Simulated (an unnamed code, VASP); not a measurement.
# BeGa26As27 in two plane-wave programs

Wanted: the spread between two codes on one cell, functional and k mesh. The structure shown is the end of the VASP relaxation below.

Method: plane waves, with VASP 6.6.1 beside it; single point at PBEsol, in the unnamed code.

## Step 1: The starting structure

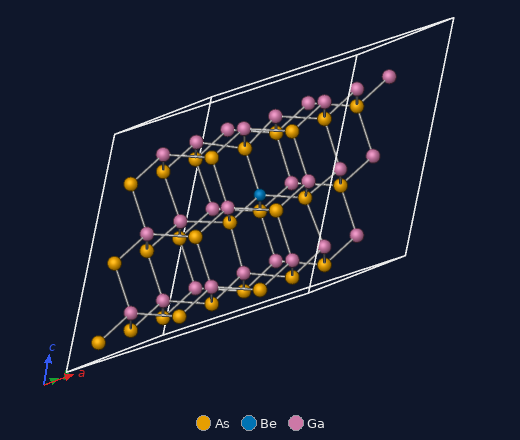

The starting structure, seen slightly off an axis (arsenic orange, beryllium blue, gallium pink).

The cell holds 54 atoms: 27 As, 1 Be and 26 Ga. Cell: a = 12.054 Å, b = 12.054 Å, c = 12.054 Å, α = 60.0°, β = 60.0°, γ = 60.0°. It derives from GaAs. Nearest the centre at fractional (0.000, 0.000, 0.000): Be28 at 0.01 Å, As9 at 2.29 Å, As25 at 2.29 Å, As27 at 2.29 Å, As21 at 2.30 Å, Ga35 at 3.96 Å, Ga30 at 3.97 Å, Ga39 at 3.97 Å.

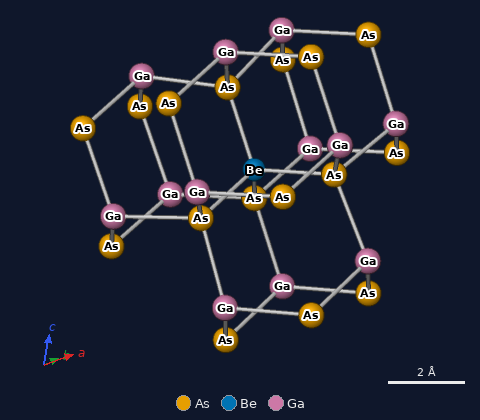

The atoms within 5 Å of the centre.

## Step 2: VASP: relaxation, PBEsol

This run makes the geometry at which the two programs are then compared.

Lines of VASP's logs that name or quote its potential files are left out.

The input, INCAR:

```
SYSTEM = BeGa26As27
PREC = Normal
ENCUT = 300
EDIFF = 1E-05
NELM = 120
ISMEAR = 0
SIGMA = 0.05
LREAL = Auto
ALGO = Fast
GGA = PS
NBANDS = 152
ISPIN = 2
MAGMOM = 0 0 0 0 0 0 0 0 0.6 0 0 0 0 0 0 0 0 0 0 0 0 0 0 0 0.6 0 0.6 0.6 0 0 0 0 0 0 0 0 0 0 0 0 0 0 0 0 0 0 0 0 0 0 0 0 0 0
LORBIT = 11
LWAVE = True
LCHARG = .TRUE.
KPAR = 4
NCORE = 2
IBRION = 2
NSW = 50
ISIF = 2
EDIFFG = -0.03
POTIM = 0.4
MAXMIX = 40
ISYM = 0
```

The input, POSCAR:

```
BeGa26As27
1.0
    0.0000000000      8.5235662125      8.5235662125
    8.5235662125      0.0000000000      8.5235662125
    8.5235662125      8.5235662125      0.0000000000
As Be Ga
27 1 26
Direct
    0.2500000000      0.2500000000      0.2500000000
    0.2500000000      0.2500000000      0.5833333300
    0.2500000000      0.2500000000      0.9166666700
    0.2500000000      0.5833333300      0.2500000000
    0.2500000000      0.5833333300      0.5833333300
    0.2500000000      0.5833333300      0.9166666700
    0.2500000000      0.9166666700      0.2500000000
    0.2500000000      0.9166666700      0.5833333300
    0.2472670600      0.9167827400      0.9197304900
    0.5833333300      0.2500000000      0.2500000000
    0.5833333300      0.2500000000      0.5833333300
    0.5833333300      0.2500000000      0.9166666700
    0.5833333300      0.5833333300      0.2500000000
    0.5833333300      0.5833333300      0.5833333300
    0.5833333300      0.5833333300      0.9166666700
    0.5833333300      0.9166666700      0.2500000000
    0.5833333300      0.9166666700      0.5833333300
    0.5833333300      0.9166666700      0.9166666700
    0.9166666700      0.2500000000      0.2500000000
    0.9166666700      0.2500000000      0.5833333300
    0.9184370500      0.2543515800      0.9107789800
    0.9166666700      0.5833333300      0.2500000000
    0.9166666700      0.5833333300      0.5833333300
    0.9166666700      0.5833333300      0.9166666700
    0.9170188800      0.9227273000      0.2474729600
    0.9166666700      0.9166666700      0.5833333300
    0.9204359600      0.9135608900      0.9199451000
    0.9985296400      0.9976299100      0.0001414700
    0.0000000000      0.0000000000      0.3333333300
    0.0000000000      0.0000000000      0.6666666700
    0.0000000000      0.3333333300      0.0000000000
    0.0000000000      0.3333333300      0.3333333300
    0.0000000000      0.3333333300      0.6666666700
    0.0000000000      0.6666666700      0.0000000000
    0.0000000000      0.6666666700      0.3333333300
    0.0000000000      0.6666666700      0.6666666700
    0.3333333300      0.0000000000      0.0000000000
    0.3333333300      0.0000000000      0.3333333300
    0.3333333300      0.0000000000      0.6666666700
    0.3333333300      0.3333333300      0.0000000000
    0.3333333300      0.3333333300      0.3333333300
    0.3333333300      0.3333333300      0.6666666700
    0.3333333300      0.6666666700      0.0000000000
    0.3333333300      0.6666666700      0.3333333300
    0.3333333300      0.6666666700      0.6666666700
    0.6666666700      0.0000000000      0.0000000000
    0.6666666700      0.0000000000      0.3333333300
    0.6666666700      0.0000000000      0.6666666700
    0.6666666700      0.3333333300      0.0000000000
    0.6666666700      0.3333333300      0.3333333300
    0.6666666700      0.3333333300      0.6666666700
    0.6666666700      0.6666666700      0.0000000000
    0.6666666700      0.6666666700      0.3333333300
    0.6666666700      0.6666666700      0.6666666700
```

The input, KPOINTS:

```
Automatic mesh
0
Gamma
2 2 2
0 0 0
```

Potentials, in the order of the species: As, Be and Ga (PBE family, release 64).

On the command line:

```
$ mpirun -np 8 vasp_std
```

Numbers of over 12 decimals in the logs are rounded to 6 here.

Log:

```text
[banner, memory and clock lines left out]
running    8 mpi-ranks, on    1 nodes
[...]
|                                                                             |
|               ----> ADVICE to this user running VASP <----                  |
|                                                                             |
|     You enforced a specific xc type in the INCAR file but a different       |
|     [... a line on the potential file left out ...]
|     I HOPE YOU KNOW WHAT YOU ARE DOING!                                     |
|                                                                             |

 LDA part: xc-table for (Slater+PW92), standard interpolation
 POSCAR, INCAR and KPOINTS ok, starting setup
[...]
entering main loop
       N       E                     dE             d eps       ncg     rms          rms(c)
DAV:   1     0.614325572455E+03    0.61433E+03   -0.57283E+04  4864   0.744E+02
DAV:   2    -0.183022128801E+03   -0.79735E+03   -0.75980E+03  5864   0.150E+02
DAV:   3    -0.247545452562E+03   -0.64523E+02   -0.63594E+02  6080   0.437E+01
DAV:   4    -0.248857084298E+03   -0.13116E+01   -0.13028E+01  6016   0.658E+00
[...]
RMM:  12    -0.243925286749E+03   -0.47745E-03   -0.87216E-04  4909   0.601E-02    0.416E-02
RMM:  13    -0.243925338586E+03   -0.51837E-04   -0.28222E-04  4899   0.283E-02    0.125E-02
RMM:  14    -0.243925341156E+03   -0.25709E-05   -0.44945E-05  3843   0.122E-02
   1 F= -.24392534E+03 E0= -.24391946E+03  d E =-.243925E+03  mag=     0.0001
[... from here on, the cycles between the ionic steps are left out ...]
   2 F= -.24413396E+03 E0= -.24412765E+03  d E =-.208618E+00  mag=     0.0000
   3 F= -.24431264E+03 E0= -.24430548E+03  d E =-.387302E+00  mag=     0.0000
   4 F= -.24438358E+03 E0= -.24437601E+03  d E =-.709370E-01  mag=     0.0000
   5 F= -.24439569E+03 E0= -.24438798E+03  d E =-.830521E-01  mag=    -0.0000
   6 F= -.24440346E+03 E0= -.24439559E+03  d E =-.776399E-02  mag=     0.0000
   7 F= -.24440421E+03 E0= -.24439629E+03  d E =-.851956E-02  mag=     0.0000
   8 F= -.24440487E+03 E0= -.24439694E+03  d E =-.660400E-03  mag=    -0.0000
 trial-energy change:   -0.000660  1 .order   -0.000643   -0.000978   -0.000307
 step:   2.5325(harm=  2.5325)  dis= 0.00230  next Energy=  -244.404927 (dE=-0.713E-03)
 reached required accuracy - stopping structural energy minimisation
 writing wavefunctions
```

From OUTCAR (step 2):

```text
  FREE ENERGIE OF THE ION-ELECTRON SYSTEM (eV)
  ---------------------------------------------------
  free  energy   TOTEN  =      -244.4048748529 eV

  energy  without entropy=     -244.3890101843  energy(sigma->0) =     -244.39694252

 reached required accuracy - stopping structural energy minimisation

 magnetization (x)
# of ion       s       p       d       tot
------------------------------------------
    1       -0.000  -0.000   0.000  -0.000
    2       -0.000  -0.000  -0.000  -0.000
    3        0.000   0.000  -0.000   0.000
    4       -0.000  -0.000  -0.000  -0.000
    5        0.000   0.000  -0.000   0.000
    6       -0.000  -0.000  -0.000  -0.000
    7        0.000   0.000  -0.000   0.000
    8        0.000   0.000  -0.000   0.000
    9       -0.000  -0.000   0.000  -0.000
   10        0.000  -0.000  -0.000  -0.000
   11        0.000   0.000  -0.000   0.000
   12       -0.000  -0.000  -0.000  -0.000
   13        0.000   0.000  -0.000   0.000
[...]
--------------------------------------------------
tot         -0.000  -0.000  -0.000  -0.000

[... 1 further part left out ...]
```

(Part 1 of 2 ends here.)

[Lines on the potential files, build, host, timing and source positions are cut from VASP's logs without a mark.]

[Logs are printed without paths, hosts, clocks, repeated set-up lines and the standing remarks that a program may print on its own settings, such as how far it seeks lower states.]

[Hosts, paths, dates, database ids (printed as entryN), source tags and the programs' standing remarks are cut or masked in the printed files.]
